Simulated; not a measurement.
# Phonon branches of TiTe₂

TiTe₂ in the trigonal space group P3̄m1; a = 3.696 Å and c = 6.446 Å. The plot shows phonons computed with PBEsol by density-functional perturbation theory on 3 × 3 × 2 wavevectors (a plane-wave cutoff of 420 eV and 15 × 15 × 8 k-points), at the computed lattice constants. The density of states is smoothed a little.

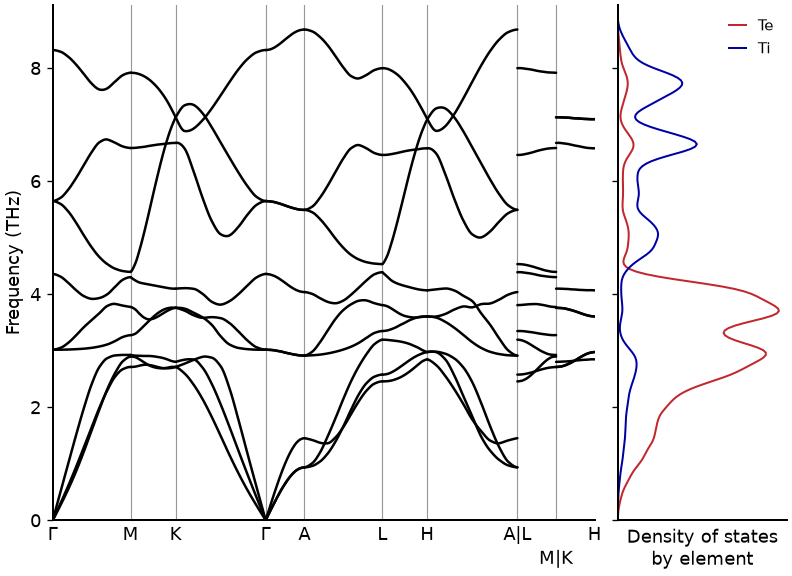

The top of the dispersion is 8.68 THz, reached at A. In the lowest 30 % of the frequency range Te has 84 % of the density of states, in the highest quarter Ti has 85 %. Along Γ–A, for example, the two lowest branches coincide: they are the transverse acoustic pair, which reaches 0.94 THz at A.

| point | frequencies (THz) |
| --- | --- |
| Γ | 0.00 (3×), 3.02 (2×), 4.36, 5.65 (2×), 8.32 |
| M | 2.71, 2.89, 2.92, 3.27, 3.77, 4.30, 4.39, 6.58, 7.91 |
| K | 2.71 (2×), 2.80, 3.76 (2×), 4.10, 6.67, 7.13 (2×) |
| A | 0.94 (2×), 1.45, 2.91 (2×), 4.04, 5.49 (2×), 8.68 |
| L | 2.46, 2.58, 3.19, 3.35, 3.80, 4.39, 4.53, 6.46, 8.00 |
| H | 2.85, 2.97 (2×), 3.60 (2×), 4.07, 6.58, 7.09 (2×) |

Its layers are held together partly by dispersion forces, which PBEsol leaves out, so spacings and soft modes between them are uncertain.

Cost of the run (DFPT phonons, PBEsol, TiTe2, 3 atoms, k-mesh 15×15×8, cutoff 420 eV, q-mesh 3×3×2): 12 s of wall time on 1 × NVIDIA GB200 (shared by up to 2 runs) with 16 threads of Arm Neoverse V2, shared host.
